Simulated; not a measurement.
CaSe: single-point calculation

- system: CaSe (2 atoms in the cell)
- method: DFT, PBEsol, all-electron LAPW, Dirac equation with spin-orbit coupling; levels and slopes on a fine mesh

The structure derives from an entry of the Crystallography Open Database.

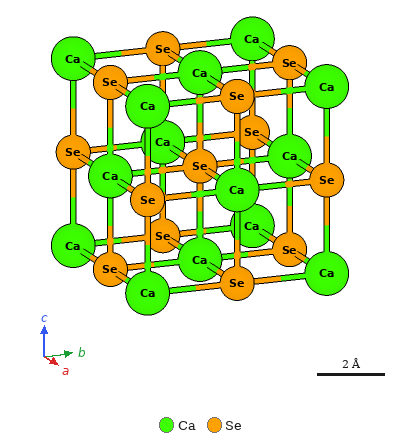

**Figure 1.** The input geometry (ball-and-stick view of the cell 4 times as large as that of the calculation, set on its symmetry axes, seen slightly off an axis). Near neighbours in the crystal (not all of them lie inside the picture): Ca has 6 Se at 2.93 Å; Se has 6 Ca at 2.93 Å.

### The input
```yaml
crystal:
  lattice:
    - [2.9344505834, 2.9344505834, 0.0]
    - [-2.9344505834, 2.9344505834, 0.0]
    - [0.0, 2.9344505834, 2.9344505834]
  atoms:
    - { symbol: Ca, position: [0.0, 0.0, 0.0] }
    - { symbol: Se, position: [0.5, 0.5, 0.0] }
kpoints:
  mp_grid: { grid: [8, 8, 8] }
scf:
  occupations: { method: fixed }
hamiltonian:
  xc: pbesol
  pseudopotentials: { kind: all_electron, lapw: { basis_error: 0.001 } }
magnetization:
  noncollinear: true
  spin_orbit: true
output:
  forces: true
  stress: true
  eigenvalues: true
  eigenstates:
    nscf_kmesh: { grid: [12, 12, 12] }
    de_dk: true
    e_range: [-9, 11.88018968271]
checkpoint:
  write: ck
  write_wavefunctions: false
```

Hardware: 1 thread of Intel Xeon (Sapphire Rapids), 64 GiB of memory available, shared host.

Command:
```bash
dft run input.yaml --threads 1 --pin off --max-ram 3072MiB --backend cpu --events-out ev --progress --plain --runs-dir out
```

### What the program printed
```
LAPW: plane waves up to 6.756 Å⁻¹, error target 1.0e-3 eV per atom; Dirac's equation on spinors; Ca in spheres of 1.457 Å, 10 of its electrons in bands; Se in spheres of 1.477 Å, 24 of its electrons in bands (how accurate: hamiltonian.pseudopotentials.lapw.basis_error, Limitations)
Engine: dft, x86_64-unknown-linux-gnu
Pseudopotentials: kind: all_electron
Pseudopotential: Ca, LAPW, valence charge 10, lapw/all_electron/dirac/gaussian/Ca, Dirac's equation, gaussian nucleus
Pseudopotential: Se, LAPW, valence charge 24, lapw/all_electron/dirac/gaussian/Se, Dirac's equation, gaussian nucleus
Functional definition: PBEsol
  exchange = pbesol_x
  correlation = pbesol_c
davidson cushion auto → on  (no smearing: the cushion is to keep the highest requested band from converging to the state above it; pin scf.eigensolver.cushion to override)
non-collinear run that drives no moment, with spin-orbit: no starting moment large enough to seed its density (crystal.atoms[].spin), no starting occupations that ask for one, no magnetisation constraint and no magnetic field, so the semilocal B_xc is pinned to zero
Crystal: 2 atoms, lattice volume = 50.537 Å³
Basis set: ecut = 173.90056174799076 eV, 259 PW (Γ), exchange–correlation at level 2
Bands: 42, of which v1, the nominal top of the filled ones, is band 34 counted from 1 (33 counted from 0)
Symmetry: 48 space group operations + 48 with time reversal
Magnetic group: BNS 225.117 (UNI 1619), of the structure as read, at distance tolerance 3.7e-5 Å
k-points: 29 of 512
Non-local potential: Ca, projectors of the file, none
Non-local potential: Se, projectors of the file, none
Initial density: superposition of atomic densities (chi_scale 0.1, normalization cell, long waves kept (reshape's long-wave potential 0.00 eV rms))
Initial wavefunctions: plane waves of lowest kinetic energy (no species holds an atomic orbital)
Functional: x = pbesol(κ = 0.804, μ = 0.12345679012345678), c = pbesol(β = 0.046)
iter 1 solved again at ethr=1.23e-3 eV; its pass at ethr=1.00e-1 eV (dr2=4.18e-1 eV) is discarded
SCF iter   1: F=—  HF=-84580.522633 eV  |F-HF|=—  |Δ(HF+E_count)|=         —  Δρ=2.07e-2  dr2=4.18e-1  dr2_m=0.00e0 (ungated)  ethr=1.23e-3  |M|=0.00e0 ∫|m|=0.00e0 μB  β_m=0.30  ⟨swp⟩=2.3  Hψ=7936  notcnv=0
preconditioner: auto → none  [insulator: Δε(μ)=2.174 eV  Ē_g=9.330 eV  n_scr=14 (ndim 8)  ℏωp=14.8 eV  f_vac=0.000  ε∞_Penn≈3.5]
SCF iter   2: F=—  HF=-84580.427569 eV  |F-HF|=—  |Δ(HF+E_count)|=   9.51e-2  Δρ=1.11e-2  dr2=1.12e-1  dr2_m=0.00e0 (ungated)  ethr=1.23e-3  |M|=0.00e0 ∫|m|=0.00e0 μB  β_m=0.43  ⟨swp⟩=2.1  Hψ=3976  notcnv=0
iter 3 solved again at ethr=2.66e-5 eV; its pass at ethr=3.29e-4 eV (dr2=9.05e-3 eV) is discarded
SCF iter   3: F=—  HF=-84580.417637 eV  |F-HF|=—  |Δ(HF+E_count)|=   9.93e-3  Δρ=3.32e-3  dr2=9.04e-3  dr2_m=0.00e0 (ungated)  ethr=2.66e-5  |M|=0.00e0 ∫|m|=0.00e0 μB  β_m=0.52  ⟨swp⟩=2.0  Hψ=6666  notcnv=0
SCF iter   4: F=—  HF=-84580.420162 eV  |F-HF|=—  |Δ(HF+E_count)|=         —  Δρ=5.39e-4  dr2=1.78e-4  dr2_m=0.00e0 (ungated)  ethr=2.66e-5  |M|=0.00e0 ∫|m|=0.00e0 μB  β_m=0.57  ⟨swp⟩=2.0  Hψ=3975  notcnv=0
the basis was enlarged: its passes take 403.7 KiB over the memory plan, 1 of 1 planned eigensolver slots
SCF iter   5: F=—  HF=-84580.420346 eV  |F-HF|=—  |Δ(HF+E_count)|=   1.84e-4  Δρ=6.58e-5  dr2=1.56e-6  dr2_m=0.00e0 (ungated)  ethr=5.25e-7  |M|=0.00e0 ∫|m|=0.00e0 μB  β_m=0.59  ⟨swp⟩=3.0  Hψ=4275  notcnv=0
SCF iter   6: F=—  HF=-84580.420350 eV  |F-HF|=—  |Δ(HF+E_count)|=   3.80e-6  Δρ=1.84e-5  dr2=8.92e-8  dr2_m=0.00e0 (ungated)  ethr=4.60e-9  |M|=0.00e0 ∫|m|=0.00e0 μB  β_m=0.70  ⟨swp⟩=3.0  Hψ=4370  notcnv=0
SCF iter   7: F=—  HF=-84580.420350 eV  |F-HF|=—  |Δ(HF+E_count)|=   2.91e-7  Δρ=1.64e-6  dr2=8.29e-10  dr2_m=0.00e0 (ungated)  ethr=2.62e-10  |M|=0.00e0 ∫|m|=0.00e0 μB  β_m=0.80  ⟨swp⟩=3.2  Hψ=4402  notcnv=0
SCF iter   8: F=-84580.420350 eV  HF=-84580.420350 eV  |F-HF|=4.37e-11  |Δ(HF+E_count)|=   2.62e-9  Δρ=1.05e-7  dr2=2.90e-12  dr2_m=0.00e0 (ungated)  ethr=6.64e-12 (applied; sched 2.44e-12)  |M|=0.00e0 ∫|m|=0.00e0 μB  ⟨swp⟩=3.0  Hψ=4345  notcnv=0
SCF 1 converged in 8 iterations: F = -84580.420350 eV  dr2 = 2.90e-12
```

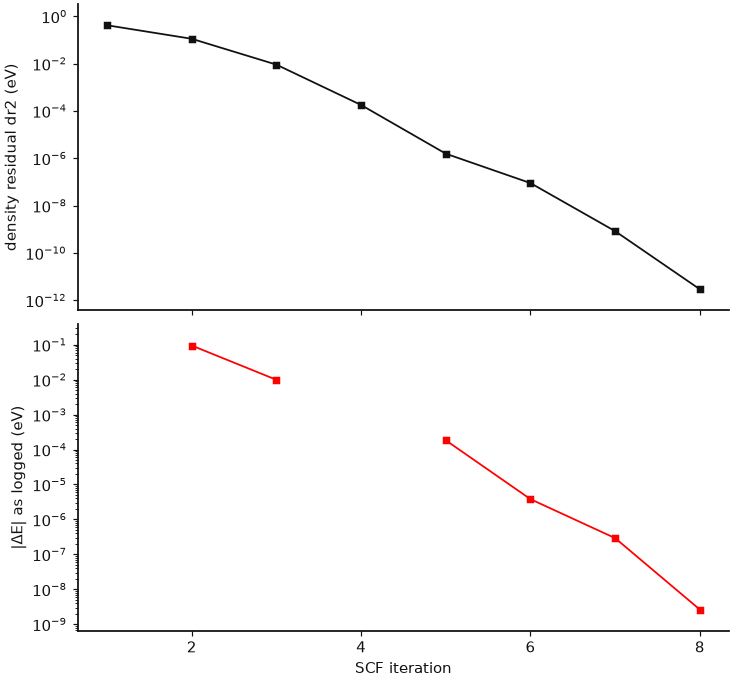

**Figure 2.** Convergence of the self-consistent field: density residual dr2 and size of the energy change against the SCF iteration. The residual falls at every step.

```
NSCF: frozen V_eff on 72 k-points
SCF converged after 8 iterations
Magnetization: |M| = 0.0000 μB,  M = (+0.0000, +0.0000, +0.0000) μB
Absolute magnetization: 0.0000 μB (∫|m|)
  site 0: m = (+0.0000, +0.0000, +0.0000) μB, |m| = 0.0000 μB  (R = 1.46 Å)
  site 1: m = (+0.0000, +0.0000, +0.0000) μB, |m| = 0.0000 μB  (R = 1.48 Å)
Free energy (F): -84580.420350 eV
Harris-Foulkes:  -84580.420350 eV  (|F-HF|=4.37e-11)
Internal energy: -84580.420350 eV  (E = F + TS)
E sigma→0 (E₀):  -84580.420350 eV
Fermi energy:    7.907349 eV
--- Per-component energies (eV) ---
  E_band       = -1715.446475
  E_kinetic    = 86297.582413
  E_xc         = -3313.035903
  E_electrostatic = -167564.966859  (all electrons and nuclei)
  E_smearing   = -0.000000  (= −TS)
  E_closure    = 0.000000  (closes the sum)
  E_atoms      = -84570.360769  (free atoms, spherical and without spin; not in F)
  Σ components = -84580.420350   (vs F -84580.420350, Δ=0.00e0)
  Basis errors (estimates in eV, not in F): energy 3.9e-4 per atom: plane waves 3.5e-4 (2.0e-4 summed), levels above the bands 0.0e0, relativity 7.7e-9, radial functions 3.2e-5, core shells 8.1e-7; eigenvalues (radial functions only) 1.1e-6; not estimated: angular momenta, meshes, grids; target (lapw.basis_error) 1.0e-3; muffin-tin radii Ca 1.457 Å, Se 1.477 Å
--- Forces (eV/Å), atoms counted from 1 ---
  atom   1  Ca    -0.00000000     0.00000000     0.00000000
  atom   2  Se     0.00000000     0.00000000    -0.00000000
  max |Σ_I F_I| component: 9.06e-26 eV/Å
--- Stress (GPa, compression-positive) ---
       -0.011337       0.000000      -0.000000
        0.000000      -0.011337       0.000000
       -0.000000       0.000000      -0.011337
  P = ⅓ Tr σ = -0.0113 GPa (-0.113 kbar)
--- Band table (eV; the first three rows and the last of 29) ---
  k-point 0: bands = ["-198.0470", "-198.0470", "-141.7126", "-141.7126", "-135.8402", "-135.8402", "-135.8402", "-135.8402", "-38.6975", "-38.6975", "-38.6975", "-38.6975", "-37.8049", "-37.8049", "-37.8049", "-37.8049", "-37.8013", "-37.8013", "-31.7105", "-31.7105", "-13.0415", "-13.0415", "-12.6626", "-12.6626", "-12.6626", "-12.6626", "-4.1343", "-4.1343", "7.4888", "7.4888", "7.9073", "7.9073", "7.9073", "7.9073", "11.0842", "11.0842", "11.4135", "11.4135", "11.4135", "11.4135", "11.4233", "11.4233"]
  k-point 1: bands = ["-198.0470", "-198.0470", "-141.7126", "-141.7126", "-135.8402", "-135.8402", "-135.8402", "-135.8402", "-38.6975", "-38.6975", "-38.6975", "-38.6975", "-37.8049", "-37.8049", "-37.8049", "-37.8049", "-37.8013", "-37.8013", "-31.7089", "-31.7089", "-13.0508", "-13.0508", "-12.6770", "-12.6770", "-12.6682", "-12.6682", "-4.0079", "-4.0079", "6.6910", "6.6910", "7.4283", "7.4283", "7.6527", "7.6527", "11.0568", "11.0568", "11.6504", "11.6504", "11.9824", "11.9824", "12.0070", "12.0070"]
  k-point 2: bands = ["-198.0470", "-198.0470", "-141.7126", "-141.7126", "-135.8402", "-135.8402", "-135.8402", "-135.8402", "-38.6975", "-38.6975", "-38.6975", "-38.6975", "-37.8049", "-37.8049", "-37.8049", "-37.8049", "-37.8013", "-37.8013", "-31.7051", "-31.7051", "-13.0719", "-13.0719", "-12.7067", "-12.7067", "-12.6818", "-12.6818", "-3.7477", "-3.7477", "5.5514", "5.5514", "7.0172", "7.0172", "7.2488", "7.2488", "10.3744", "10.3744", "12.2530", "12.2530", "12.4174", "12.4174", "13.1105", "13.1105"]
  k-point 28: bands = ["-198.0470", "-198.0470", "-141.7126", "-141.7126", "-135.8402", "-135.8402", "-135.8402", "-135.8402", "-38.6975", "-38.6975", "-38.6974", "-38.6974", "-37.8050", "-37.8050", "-37.8049", "-37.8049", "-37.8012", "-37.8012", "-31.6996", "-31.6996", "-13.0982", "-13.0982", "-12.7306", "-12.7306", "-12.7162", "-12.7162", "-3.4239", "-3.4239", "5.5869", "5.5869", "5.7779", "5.7779", "6.0575", "6.0575", "12.1161", "12.1161", "12.1642", "12.1642", "13.0420", "13.0420", "13.5899", "13.5899"]
--- Fermi surface from the table of eigenstates not read: on its mesh, or on one of the eight of every second point, the electrons fill whole bands (an insulator's do; a metal wants a denser output.eigenstates.nscf_kmesh) ---
```

### Key numbers

```csv
quantity,value
outcome,converged
space group (tolerance 0.01 Å),Fm-3m (225)
electrons in bands (core shells apart),34
free energy,−84580.4204 eV
Fermi energy,7.907 eV
gap on the k-point mesh,1.74 eV
net moment of the cell,0.00 μB
integrated absolute moment,0.00 μB
pressure,−0.01 GPa
largest force (length of the vector),under 0.001 eV/Å
wall time,54 s
peak memory,0.44 GiB
```
